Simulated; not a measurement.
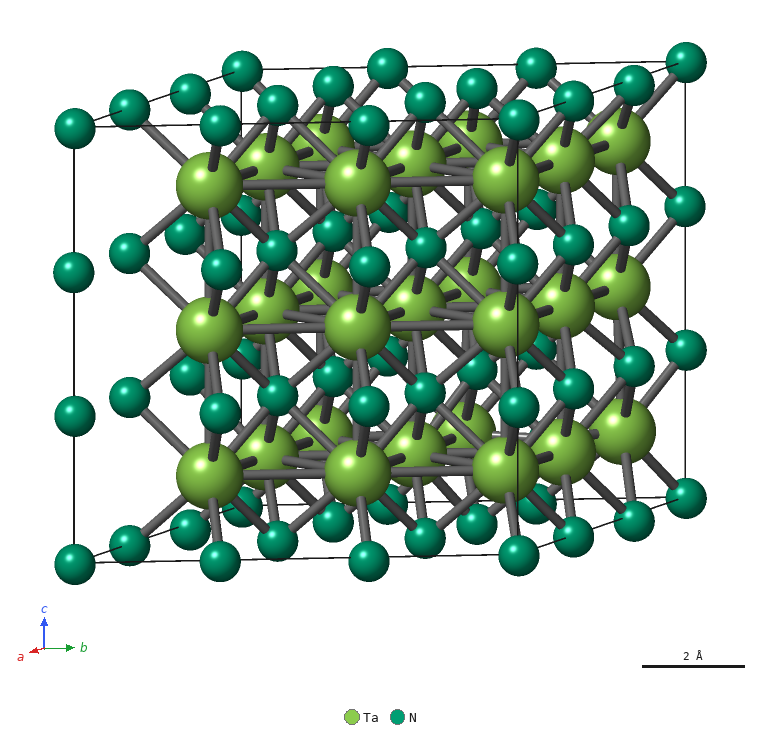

Figure 1. The structure (ball-and-stick view of the cell of the calculation, seen slightly off an axis). An atom can appear more than once, as a periodic image.

Ta27N28 (charge −1): single-point calculation (part 1 of 2)

- system: Ta27N28 (defect cell, 55 atoms in the cell, total charge −1)
- method: DFT PBE, scalar-relativistic, plane waves, PAW, spin-polarised

The structure derives from an entry of the Crystallography Open Database.

### Output
```
Engine: dft, aarch64-unknown-linux-gnu
Pseudopotentials: kind: paw
Pseudopotential: Ta, paw, valence charge 13, recommended cutoff 420 eV (normal), Ta.paw
Pseudopotential: N, paw, valence charge 5, recommended cutoff 420 eV (normal), N.paw
Functional definition: PBE
  parameter kappa = 0.804
  parameter beta = 0.06672455060314922
  exchange = pbe_x(kappa = kappa, mu = beta*pi^2/3)
  correlation = pbe_c(beta = beta)
Crystal: 55 atoms, lattice volume = 581.892 Å³
Basis set: ecut = 420 eV, 11435 PW (Γ), exchange–correlation on 120×120×120 points (8 copies of the dense FFT grid, shifted against one another)
Bands: 302, of which v1, the nominal top of the filled ones, is band 246 counted from 1 (245 counted from 0)
Symmetry: 1 space group operations
Space group: P1 (ITA 1), of the structure as read, at distance tolerance 8.3e-5 Å
Magnetic group: BNS 1.1 (UNI 1), of the structure as read, at distance tolerance 8.3e-5 Å
k-points: 10 of 18 (time reversal used)
Non-local potential: Ta, projectors of the file, l = 0: 3, l = 1: 2, l = 2: 2, l = 3: 1
Non-local potential: N, projectors of the file, l = 0: 2, l = 1: 2, l = 2: 1
PAW form: soft (Blöchl's): semilocal exchange-correlation on the pseudo side does not see the compensation charge
PAW one-centre angular grid: Ta, 590 points (default); XC on 64 Gauss nodes
PAW one-centre angular grid: N, 110 points (default); XC on 64 Gauss nodes
Initial density: superposition of atomic densities (chi_scale 0.1, normalization cell, long waves kept (reshape's long-wave potential 0.14 eV rms))
Starting moments: Σ|m| = 1 μB on 5 of 55 sites
Initial wavefunctions: pseudopotential atomic-orbital guess
Functional: x = pbe(κ = 0.804, μ = 0.2195149727645171), c = pbe(β = 0.06672455060314922)
SCF iter   1: F=—  HF=-278948.596299 eV  |F-HF|=—  |Δ(HF+E_count)|=         —  Δρ=2.93e-2 (↑2.87e-2 ↓2.93e-2)  dr2=2.67e1  dr2_m=2.34e-1  M=1.001 μB ∫|m|=1.026 μB  β_m=0.30  ethr=3.10e-3  ⟨swp⟩=5.9  Hψ=22206  notcnv=0  defer=320
Mixer restart at iter 1: flushing history
preconditioner: auto → Kerker (q_TF=auto, 2.653 Å⁻¹)  [metal: Δε(μ)=0.010 eV  Ē_g=9.993 eV  σ=0.050 eV  W_gap=0.11  n_scr=198 (ndim 8)  ℏωp=25.6 eV  f_vac=0.000  D(μ)=13.89/eV (n_scr^D=82)]
spin=Collinear: Kerker preconditioning applied to the charge; magnetization (m = ρ↑ − ρ↓) channel mixes plain (no charge-response kernel on spin).
SCF iter   2: F=—  HF=-278950.125857 eV  |F-HF|=—  |Δ(HF+E_count)|=    1.53e0  Δρ=2.09e-2 (↑2.09e-2 ↓2.05e-2)  dr2=1.17e1  dr2_m=2.89e-2  M=0.390 μB ∫|m|=0.452 μB  β_m=0.59  ethr=3.10e-3  ⟨swp⟩=1.2  Hψ=6966  notcnv=0  defer=416
preconditioner: auto → Resta (q_TF=auto, 2.653 Å⁻¹)  ε∞=7.6  [insulator: Δε(μ)=0.063 eV  Ē_g=9.925 eV  σ=0.050 eV  W_gap=0.59  n_scr=198 (ndim 8)  ℏωp=25.6 eV  f_vac=0.000  D(μ)=13.61/eV (n_scr^D=82)  ε∞_Penn≈7.6]
spin=Collinear: Resta preconditioning applied to the charge; magnetization (m = ρ↑ − ρ↓) channel mixes plain (no charge-response kernel on spin).
SCF iter   3: F=—  HF=-278958.715602 eV  |F-HF|=—  |Δ(HF+E_count)|=    8.59e0  Δρ=6.76e-3 (↑6.43e-3 ↓6.76e-3)  dr2=7.33e-1  dr2_m=3.39e-3  M=-0.001 μB ∫|m|=0.059 μB  β_m=0.66  ethr=2.38e-3  ⟨swp⟩=2.6  Hψ=8990  notcnv=0  defer=950
SCF iter   4: F=—  HF=-278959.216044 eV  |F-HF|=—  |Δ(HF+E_count)|=   5.00e-1  Δρ=2.45e-3 (↑2.45e-3 ↓2.39e-3)  dr2=1.13e-1  dr2_m=1.41e-4  M=-0.001 μB ∫|m|=0.017 μB  β_m=0.73  ethr=1.49e-4  ⟨swp⟩=3.1  Hψ=9956  notcnv=0  defer=936
SCF iter   5: F=—  HF=-278959.233604 eV  |F-HF|=—  |Δ(HF+E_count)|=   1.76e-2  Δρ=9.11e-4 (↑9.11e-4 ↓8.99e-4)  dr2=1.67e-2  dr2_m=4.97e-5  M=-0.001 μB ∫|m|=0.007 μB  β_m=0.75  ethr=2.29e-5  ⟨swp⟩=2.0  Hψ=8812  notcnv=0  defer=936
SCF iter   6: F=—  HF=-278959.235082 eV  |F-HF|=—  |Δ(HF+E_count)|=   1.48e-3  Δρ=3.10e-4 (↑2.46e-4 ↓3.10e-4)  dr2=2.87e-3  dr2_m=5.04e-5  M=-0.000 μB ∫|m|=0.004 μB  β_m=0.83  ethr=3.40e-6  ⟨swp⟩=2.0  Hψ=8794  notcnv=0  defer=936
SCF iter   7: F=—  HF=-278959.236524 eV  |F-HF|=—  |Δ(HF+E_count)|=   1.44e-3  Δρ=1.47e-4 (↑1.19e-4 ↓1.47e-4)  dr2=5.65e-4  dr2_m=1.35e-5  M=-0.000 μB ∫|m|=0.002 μB  β_m=0.85  ethr=5.84e-7  ⟨swp⟩=2.0  Hψ=8388  notcnv=0  defer=936
SCF iter   8: F=—  HF=-278959.236589 eV  |F-HF|=—  |Δ(HF+E_count)|=   6.43e-5  Δρ=5.44e-5 (↑5.20e-5 ↓5.44e-5)  dr2=7.40e-5  dr2_m=1.68e-6  M=-0.000 μB ∫|m|=0.001 μB  β_m=0.81  ethr=1.15e-7  ⟨swp⟩=2.0  Hψ=8801  notcnv=0  defer=936
SCF iter   9: F=—  HF=-278959.236822 eV  |F-HF|=—  |Δ(HF+E_count)|=   2.34e-4  Δρ=1.88e-5 (↑1.65e-5 ↓1.88e-5)  dr2=6.58e-6  dr2_m=5.20e-7  M=-0.000 μB ∫|m|=0.000 μB  β_m=0.90  ethr=1.50e-8  ⟨swp⟩=2.0  Hψ=8674  notcnv=0  defer=936
SCF iter  10: F=—  HF=-278959.236824 eV  |F-HF|=—  |Δ(HF+E_count)|=   1.12e-6  Δρ=6.88e-6 (↑6.88e-6 ↓6.34e-6)  dr2=1.50e-6  dr2_m=3.07e-9  M=0.000 μB ∫|m|=0.000 μB  β_m=0.85  ethr=1.34e-9  ⟨swp⟩=2.5  Hψ=10091  notcnv=0  defer=936
SCF iter  11: F=—  HF=-278959.236824 eV  |F-HF|=—  |Δ(HF+E_count)|=   8.51e-7  Δρ=3.04e-6 (↑2.65e-6 ↓3.04e-6)  dr2=2.48e-7  dr2_m=2.29e-9  M=0.000 μB ∫|m|=0.000 μB  β_m=0.77  ethr=3.04e-10  ⟨swp⟩=3.0  Hψ=9012  notcnv=0  defer=936
SCF iter  12: F=—  HF=-278959.236824 eV  |F-HF|=—  |Δ(HF+E_count)|=  9.31e-10  Δρ=7.45e-7 (↑7.40e-7 ↓7.45e-7)  dr2=1.08e-8  dr2_m=3.01e-10  M=0.000 μB ∫|m|=0.000 μB  β_m=0.89  ethr=5.04e-11  ⟨swp⟩=2.0  Hψ=8677  notcnv=0  defer=936
SCF iter  13: F=-278959.236824 eV  HF=-278959.236824 eV  |F-HF|=1.40e-9  |Δ(HF+E_count)|=   2.56e-9  Δρ=2.68e-7 (↑2.68e-7 ↓2.33e-7)  dr2=2.18e-9  dr2_m=1.22e-11  M=0.000 μB ∫|m|=0.000 μB  ethr=2.20e-12  ⟨swp⟩=10.7  Hψ=26247  notcnv=0
SCF 1 converged in 13 iterations: F = -278959.236824 eV  dr2 = 2.18e-9
  greatest PAW one-centre occupation: 0.999 electrons in one spin orbital (limit 2), on the Ta atom at site 22 (counted from 0), in its partial waves of l = 0
```

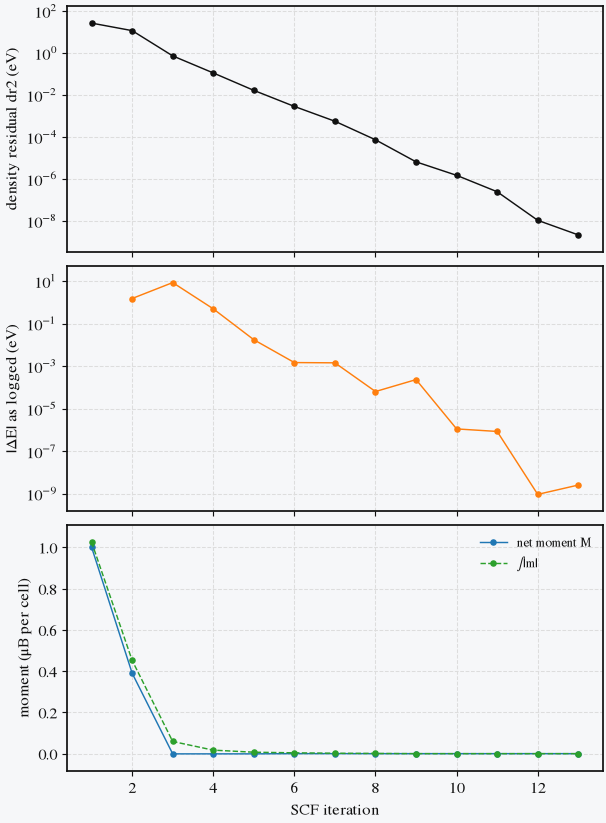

Figure 2. Convergence of the self-consistent field: density residual dr2, size of the energy change and magnetic moment against the SCF iteration. The residual falls at every step. The net moment goes from 1.0 to 0.0 μB per cell, and ∫|m| falls to zero.

```
WARN: the starting moments were not kept: the SCF closed with an absolute magnetisation of 7.5e-6 μB, where they sum to 1 μB in size (5 sites). That is at most 0.1 of that sum. Measured as dr2_m measures the in/out step, that magnetisation stands 2.8e-12 eV from none, at or under the dr2_threshold of 1.0e-7 eV: it is no larger than a step whose dr2_m would equal this threshold. The system may hold no moment; this SCF shows only that its start led to no more than that. To try another start: raise the starting moments (crystal.atoms[].spin, magnetization.per_species, magnetization.initial_magnetization, or on a non-collinear deck that types none of these the spinor_matrix: blocks that start its atoms; where the total moment is fixed, keep their sum and leave initial_magnetization as it is; typed ones take the place of any that the run laid by itself, positive ones on a crystal's lanthanoids without a Hubbard term where scf.initial_density.shell_occupations: [] is typed) or, if the notice of its spin-set hold's release reads "site moments contracting" or "site moments show no strong build", lengthen the hold (scf.mixing.spin_hold: { on: { confirm: 4 } }). Each may lead to a state that holds a moment. A second SCF, from the converged charge density, with the starting moments and any scf.initial_density.shell_occupations laid on it anew, would have followed, and was not run: the deck does not ask for one (magnetization.retry_lost_moments is false, the default). To let it run, set magnetization.retry_lost_moments: true and run the deck again, where that key's refused combinations let it; where memory then withholds it, that run's warning says so.
SCF converged after 13 iterations
Magnetization: 0.0000 μB (246.0000 up, 246.0000 down)
Absolute magnetization: 0.0000 μB (∫|ρ↑−ρ↓|, with the PAW one-centre terms)
Spin contamination: 0.0000 ħ² per cell (⟨S²⟩ above its minimum at these occupations)
Per-site moments (μB) at R_I (Å): [(-9.131666688555094e-8, 0.919241811581618), (-9.251767353875245e-9, 0.9074105928928413), (-9.625863575032659e-9, 0.9073800701237904), (2.0931526203983923e-7, 0.7549335418032592), (3.122414885777281e-8, 0.9110716065996843), (3.1310093923464535e-8, 0.9111519152996567), (2.6584174614353893e-7, 0.7549640173387459), (3.352412967153971e-9, 0.911039054694624), (3.05532766730399e-9, 0.9110731260378268), (-3.478951489317142e-8, 0.9107090091075717), (2.0263891469912356e-8, 0.8669429404309814), (2.1357969886221855e-8, 0.8669132236957588), (3.949351148034248e-8, 0.9106573083164842), (2.5482656431589955e-8, 0.8668933951742616), (2.6045314546025794e-8, 0.8668684656986985), (2.094314063920338e-7, 0.7549000613180594), (3.059515995721125e-8, 0.9110399148061481), (3.0420949667542985e-8, 0.9110995948073257), (-5.529641472354344e-8, 0.9192481239804934), (-1.2606710627807167e-8, 0.9074377267778002), (-1.3110123834508431e-8, 0.9074160738690379), (-3.378827744625768e-8, 0.9107312568109912), (2.1224437686340933e-8, 0.8669505861130666), (2.081884891646034e-8, 0.8669117811312477), (-9.136255703036206e-8, 0.9192784705869788), (-8.72821065747865e-9, 0.9074136155396079), (-8.710695037049754e-9, 0.9073860556392009), (-9.882731372282827e-9, 0.8944499459828922), (-1.0513870813156275e-8, 0.894444855223287), (1.4481780327882824e-8, 0.9155243706286681), (1.8444165637543077e-8, 0.8944316064513462), (1.780988944636776e-8, 0.8944345591260389), (1.7419214427137858e-8, 0.9155465828317255), (-1.758769144789932e-7, 0.8669117811312477), (-1.7592561247885182e-7, 0.8669505861130666), (2.1270676469063396e-8, 0.9176389668522626), (-1.7527540377414906e-7, 0.8669132236957588), (-1.7565648829006687e-7, 0.8669429404309814), (2.2056419118485818e-8, 0.9176727840855133), (2.2959385935271702e-8, 0.9183395016774739), (2.408313990936528e-8, 0.918357719552407), (3.065337653487205e-8, 0.9129762298826177), (-2.8341288095199747e-7, 0.8668684656986985), (-2.8364008777789565e-7, 0.8668933951742616), (1.8873791909143323e-8, 0.9176566515065747), (1.7688014553701216e-8, 0.8945003178808769), (1.8209793421021597e-8, 0.8944661218699675), (1.6546422914417926e-8, 0.9155641945519842), (1.482796913675768e-8, 0.9183570230821292), (1.4988942423660377e-8, 0.9183548017761061), (2.687537134681521e-8, 0.912945639154192), (2.3801738577730627e-8, 0.9183363753370176), (2.390280410395169e-8, 0.9183096599322009), (3.1906756954413356e-8, 0.9129769145707458), (-1.0107203971900216e-6, 0.7549000613180594)]
Free energy (F): -278959.236824 eV
Harris-Foulkes:  -278959.236824 eV  (|F-HF|=1.40e-9)
Internal energy: -278959.233620 eV  (E = F + TS)
E sigma→0 (E₀):  -278959.235222 eV
Entropy (-TS):   -0.003205 eV (-0.058 meV/atom)
Fermi energy:    20.675271 eV
--- Per-component energies (eV) ---
  E_band       = -1263.708729
  E_kinetic    = 13688.296371
  E_local      = -16346.139015  (includes V_loc(G=0)·N_el)
  E_nonlocal   = 1675.656323
  E_hartree    = 5533.393832
  E_xc         = -7644.371826
  E_vxc        = -7733.996407  (∫ρ·V_xc dr)
  E_paw        = -230292.386158  (= ΣΔE_a)
  E_vpaw       = -3614.319205  (= ΣTr[D̂ρ^β])
  E_aug_tail   = 0.006013  (compensation charges beyond the density's cutoff)
  E_ewald      = -45573.689160
  E_smearing   = -0.003205  (= −TS)
  E_closure    = 0.000000  (closes the sum)
  E_deformation_potential = -28.134557  (in the stress; not in F)
  Σ components = -278959.236824   (vs F -278959.236824, Δ=0.00e0)
--- Forces (eV/Å), atoms counted from 1 ---
  atom   1  Ta    -0.02011199    -0.01410622    -0.00167410
  atom   2  Ta    -0.02238322    -0.01242686     0.03448809
  atom   3  Ta    -0.02202938    -0.01144185    -0.03399404
  atom   4  Ta     0.00609656    -0.03579875    -0.00012695
  atom   5  Ta     0.00142594    -0.01422556     0.03304446
  atom   6  Ta     0.00128662    -0.01532777    -0.02720068
  atom   7  Ta    -0.03326774     0.02080534     0.00047202
  atom   8  Ta    -0.01260658     0.00768505     0.02888258
  atom   9  Ta    -0.01476270     0.00858764    -0.02875781
  atom  10  Ta     0.00004769     0.16029200    -0.00030575
  atom  11  Ta    -0.00146567    -0.01142018     0.03240494
  atom  12  Ta    -0.00196507    -0.00930998    -0.03290752
  atom  13  Ta     0.14007993    -0.08270264     0.00113190
  atom  14  Ta    -0.01101201     0.00536539     0.03278426
  atom  15  Ta    -0.00904984     0.00428065    -0.03641200
  atom  16  Ta     0.03537935     0.01941018    -0.00146464
  atom  17  Ta     0.01364060     0.00777446     0.03289430
  atom  18  Ta     0.01548079     0.00829484    -0.02905303
  atom  19  Ta     0.01971069    -0.00949494     0.00047001
  atom  20  Ta     0.02382881    -0.01307339     0.03406449
  atom  21  Ta     0.02325492    -0.01255022    -0.03548374
  atom  22  Ta    -0.14298991    -0.08073760    -0.00062161
  atom  23  Ta     0.00920984     0.00523501     0.03282584
  atom  24  Ta     0.00691969     0.00415437    -0.03324149
  atom  25  Ta     0.00289458     0.02102708    -0.00077681
  atom  26  Ta     0.00050749     0.02459738     0.03407763
  atom  27  Ta     0.00046924     0.02358922    -0.03406426
  atom  28  N      0.01557773    -0.00764957    -0.00512012
  atom  29  N      0.01540226    -0.00730646     0.00549820
  atom  30  N      0.02495523    -0.01342741     0.00043528
  atom  31  N     -0.00168771     0.01865605    -0.00440379
  atom  32  N     -0.00155095     0.01916216     0.00553525
  atom  33  N     -0.00044612     0.02620773     0.00035444
  atom  34  N     -0.02570471    -0.01654713     0.02315818
  atom  35  N     -0.02838225    -0.01854162    -0.02391925
  atom  36  N     -0.02993817    -0.01601032    -0.00078654
  atom  37  N      0.00315199     0.02776730     0.02279111
  atom  38  N      0.00361953     0.03044611    -0.02319666
  atom  39  N     -0.00002846     0.03238618    -0.00062289
  atom  40  N     -0.00943650    -0.00574801     0.00369896
  atom  41  N     -0.01033899    -0.00521084    -0.00398063
  atom  42  N     -0.01941768    -0.01091783     0.00044585
  atom  43  N      0.02245631    -0.01495376     0.02273898
  atom  44  N      0.02433459    -0.01561830    -0.02463672
  atom  45  N      0.02979132    -0.01739419    -0.00029541
  atom  46  N     -0.01607285    -0.00833434    -0.00322379
  atom  47  N     -0.01571136    -0.00819836     0.00419344
  atom  48  N     -0.02215266    -0.01249585     0.00025887
  atom  49  N      0.00922977    -0.00620234     0.00459212
  atom  50  N      0.01026784    -0.00664309    -0.00442001
  atom  51  N      0.01865062    -0.01156941     0.00016895
  atom  52  N     -0.00161403     0.01236430     0.00429886
  atom  53  N     -0.00204761     0.01343788    -0.00408925
  atom  54  N     -0.00011142     0.02289918     0.00003325
  atom  55  N     -0.00138749     0.00096210    -0.00096285
  max |Σ_I F_I| component: 3.15e-6 eV/Å
--- Band table (eV; the first three rows and the last of 20) ---
  k-point 0 ↑: bands = ["-48.1087", "-48.0734", "-48.0733", "-48.0367", "-48.0074", "-48.0046", "-48.0046", "-47.9946", "-47.9880", "-47.9752", ... 92 levels left out ..., "-14.1559", "-14.1559", "-14.0553", "-14.0553", "-14.0185", "-14.0185", "2.4870", "4.0631", "4.1723", "4.1724", "4.2497", "4.2606", "4.2607", "4.2828", "4.3155", "4.5045", "4.5047", "4.5471", "4.5858", "4.5859", "4.5969", "4.6535", "4.6535", "4.6787", "4.6788", "4.6795", "4.7602", "4.8009", "4.8010",
      "4.9282", "4.9285", "5.2574", "5.2575", "6.2834", "12.1877", "12.3495", "12.3497", "12.3567", "12.3855", "12.5784", "12.5926", "12.6043", "12.6404", "12.6606", "12.6620", "12.6621", "12.7155", "12.7156", "12.7252", "12.7253", "12.7598", "12.7792", "12.8252", "12.8253", "12.8281", "12.8282", "12.8424", "12.8428", "13.1007", "13.5138", "13.9512", "13.9513", "14.0629", "14.0629", "14.5683", "14.5739", "14.5740", "14.5766", "14.6810",
      "14.7598", "14.7769", "14.7770", "14.7944", "14.7945", "14.8280", "14.8280", "14.9264", "15.1373", "15.1374", "15.2028", "15.3188", "15.3191", "15.3526", "15.3557", "15.3603", "15.3605", "15.4355", "15.4357", "15.4523", "15.4915", "15.4916", "15.4933", "15.4972", "15.4975", "15.5297", "15.5299", "15.5670", "15.5673", "15.6075", "15.6439", "15.6440", "15.8597", "15.8602", "15.8665", "16.1903", "16.1904", "16.2188", "16.4513", "16.4515",
      "16.6201", "16.6203", "16.7784", "16.8294", "16.8295", "16.9510", "17.0238", "17.0238", "17.2448", "17.3792", "17.4433", "17.4436", "17.6178", "17.9740", "17.9746", "18.4757", "18.6760", "18.6763", "18.8827", "18.9062", "18.9063", "18.9082", "18.9377", "18.9380", "19.0051", "19.0052", "19.4220", "19.5829", "19.8358", "19.8843", "19.8946", "20.3472", "20.5570", "20.6750", "20.6751", "20.9041", "20.9042", "21.0831", "21.3586", "21.4354",
      "21.9407", "22.0259", "22.0260", "22.1334", "22.7463", "22.7464", "22.7896", "22.8202", "22.8204", "22.8546", "22.8555", "22.8626", "22.9186", "23.0185", "23.0190", "23.1362", "23.1365", "23.1369", "23.1373", "23.1405", "23.2650", "23.2888", "23.3065", "23.3070", "23.3077", "23.3585", "23.3586", "23.4164", "23.4242", "23.4342", "23.4342", "23.5300", "23.5301", "23.5633", "23.5634", "23.6234", "23.6732", "23.6736", "23.6865", "23.8605",
      "23.8607", "24.0281", "24.0285", "24.0952", "24.0957", "24.3461", "24.3462", "24.3552", "24.4196", "24.4197", "24.5102"]
```

The run behind this (55 atoms in its input) took 5.1 min of wall time on 8 threads of Arm Neoverse V1, with a peak memory of 7.3 GiB. Command: `dft run input.yaml --threads 8 --pin off --max-ram 16384MiB --backend cpu --events-out ev --progress --plain --runs-dir out`. The host was shared, so the time is rough. The program was a development build.
